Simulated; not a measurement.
# TiO2: Sn on a Ti site, part 2 of 4

Aim: put Sn on a Ti site into a supercell of TiO2, relax it, and see where its spin, its levels and any extra charge sit.

DFT PBE, scalar-relativistic, plane waves, PAW. The steps go on from the part before.

## Step 4: The neutral defect

The input, input.yaml:

```yaml
crystal:
  lattice:
    - [0.0, 0.0, 6.574804]
    - [5.94632, -6.574738, 0.0]
    - [5.94632, 6.574738, 0.0]
  atoms:
    - { symbol: Sn, position: [0.7493842625, 0.626550299, 0.376503597], spin: 0.2 }
    - { symbol: Ti, position: [0.2463207494, 0.6161705178, 0.8681491378] }
    - { symbol: Ti, position: [0.2526204091, 0.1186426952, 0.3656225856] }
    - { symbol: Ti, position: [0.7510489363, 0.124396834, 0.87596335] }
    - { symbol: Ti, position: [0.2541585202, 0.8686443128, 0.1155094203] }
    - { symbol: Ti, position: [0.7428718016, 0.8801356046, 0.630988631] }
    - { symbol: Ti, position: [0.761640145, 0.3704099604, 0.1215771251] }
    - { symbol: Ti, position: [0.2444645793, 0.366073039, 0.6180373014] }
    - { symbol: Ti, position: [0.7551843593, -0.0026077598, 0.2425982773] }
    - { symbol: Ti, position: [0.2452732143, -0.0076036287, 0.74187599] }
    - { symbol: Ti, position: [0.2570706531, 0.4935773302, 0.2430517526] }
    - { symbol: Ti, position: [0.7435245225, 0.4915626732, 0.7476270989] }
    - { symbol: Ti, position: [0.2600537686, 0.2437278503, -0.0067163824] }
    - { symbol: Ti, position: [0.7468483383, 0.2420285591, 0.4945605749] }
    - { symbol: Ti, position: [0.7517008045, 0.7436222629, -0.0078310828] }
    - { symbol: Ti, position: [0.2451121257, 0.7433023337, 0.4930808783] }
    - { symbol: O, position: [0.0536912434, 1.0029232793, 0.2531516771] }
    - { symbol: O, position: [0.5544992053, 1.0038714715, 0.7539587727] }
    - { symbol: O, position: [0.5486926296, 0.4944690803, 0.2439228938], spin: 0.2 }
    - { symbol: O, position: [0.0536880913, 0.5024693017, 0.7518444877] }
    - { symbol: O, position: [0.7485066917, 0.029817128, 0.4753457291] }
    - { symbol: O, position: [0.2506087956, 0.0293107121, 0.9755889848] }
    - { symbol: O, position: [0.2487860241, 0.5294662353, 0.4738490152] }
    - { symbol: O, position: [0.7511995151, 0.5299130012, 0.9742343802] }
    - { symbol: O, position: [0.0547942801, 0.7527664712, 0.0029066919] }
    - { symbol: O, position: [0.547230064, 0.7598005404, 0.5097821471], spin: 0.2 }
    - { symbol: O, position: [0.5556766848, 0.2515006759, 0.0012692517] }
    - { symbol: O, position: [0.0523786312, 0.2528466193, 0.5025968247] }
    - { symbol: O, position: [0.7498033864, 0.2245923153, 0.2798423917] }
    - { symbol: O, position: [0.2497567859, 0.2256102573, 0.7791994965] }
    - { symbol: O, position: [0.2495477176, 0.7238612241, 0.2795038167] }
    - { symbol: O, position: [0.7496795471, 0.7258426286, 0.779722224] }
    - { symbol: O, position: [0.250267853, 0.2767978527, 0.2229660196] }
    - { symbol: O, position: [0.7488391079, 0.2787306645, 0.7261600716] }
    - { symbol: O, position: [0.7503053444, 0.7836485885, 0.2206352789], spin: 0.2 }
    - { symbol: O, position: [0.2487396494, 0.7810094563, 0.7276726543] }
    - { symbol: O, position: [0.2493998516, 0.4730671679, 0.0266477839] }
    - { symbol: O, position: [0.7488414685, 0.4706946899, 0.5335377182], spin: 0.2 }
    - { symbol: O, position: [0.750511742, 0.9765091914, 0.0287923794] }
    - { symbol: O, position: [0.2495192202, 0.9776428689, 0.5308508531] }
    - { symbol: O, position: [0.9505473533, 0.7601797041, 0.5097659385], spin: 0.2 }
    - { symbol: O, position: [0.4469357014, 0.7526312584, 1.0029129013] }
    - { symbol: O, position: [0.4444943067, 0.2531211788, 0.502521261] }
    - { symbol: O, position: [0.9455445008, 0.2505232269, 1.0005019547] }
    - { symbol: O, position: [0.9504146939, 0.494107924, 0.2442614628], spin: 0.2 }
    - { symbol: O, position: [0.4457262798, 0.5034272888, 0.7528841967] }
    - { symbol: O, position: [0.4458338349, 0.002048069, 0.2525490658] }
    - { symbol: O, position: [0.9439896448, 0.0038485284, 0.7534162532] }
magnetization:
  spin_polarized: true
basis:
  ecutwfc: 420
  fft_grid_basis: typed
kpoints:
  mp_grid: { grid: [2, 2, 2] }
hamiltonian:
  xc: pbe
  pseudopotentials: { kind: paw }
scf:
  occupations: { method: gaussian, width: 0.05 }
output:
  forces: true
  stress: false
  eigenvalues: true
  bader: true
  write_density: true
  volumetric_format: npy
  populations: true
```

Run with:

```console
> dft run input.yaml --threads 4 --pin off --max-ram 10240MiB --backend cpu --events-out ev --progress --plain --runs-dir out
```

The program printed, cut to the lines that bear on the results:

```text
Warning: RAYON_NUM_THREADS=4 ignored (pool sized by the plan → 4); use --threads N
[...]
Pseudopotentials: kind: paw
Pseudopotential: Sn, paw, valence charge 14, recommended cutoff 420 eV (normal), Sn.paw
Pseudopotential: Ti, paw, valence charge 12, recommended cutoff 420 eV (normal), Ti.paw
Pseudopotential: O, paw, valence charge 6, recommended cutoff 420 eV (normal), O.paw
Functional definition: PBE
[...]
Crystal: 48 atoms, lattice volume = 514.090 Å³
Basis set: ecut = 420 eV, 10071 PW (Γ), exchange–correlation on 90×120×120 points (8 copies of the dense FFT grid, shifted against one another)
[...]
WARN: the starting moments were not kept: the SCF closed with an absolute magnetisation of 3.5e-6 μB, where they sum to 1.4 μB in size (7 sites). That is at most 0.1 of that sum. Measured as dr2_m measures the in/out step, that magnetisation stands 6.4e-13 eV from none, at or under the [...]
    34      O     -1.1649     0.0041     0.0000
    35      O     -1.1300     0.0021     0.0000
    36      O     -1.1404     0.0018     0.0000
    37      O     -1.1656     0.0041     0.0000
    38      O     -1.1373     0.0020     0.0000
    39      O     -1.1291     0.0021     0.0000
    40      O     -1.1777     0.0038     0.0000
    41      O     -1.1316     0.0021     0.0000
    42      O     -1.1396     0.0019     0.0000
    43      O     -1.1317     0.0022     0.0000
    44      O     -1.1798     0.0040     0.0000
    45      O     -1.1371     0.0020     0.0000
    46      O     -1.1354     0.0021     0.0000
    47      O     -1.1385     0.0020     0.0000
  estimated error of the sums over rays = 5.2e-4 e
```

Run time: 2.1 min. Hardware: 4 threads of Intel Xeon 6975P-C (Granite Rapids), shared host; peak memory 3.5 GiB.

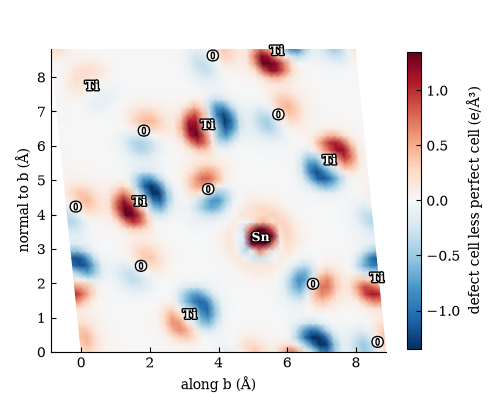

Density of the defect cell less that of the perfect one in a lattice plane of the grid's cell (edges 8.86 and 8.86 Å, at 0.743 of the third edge), which holds Sn and Ti and O; moved atoms show as pairs of gain and loss.

[end of part 2 of 4]
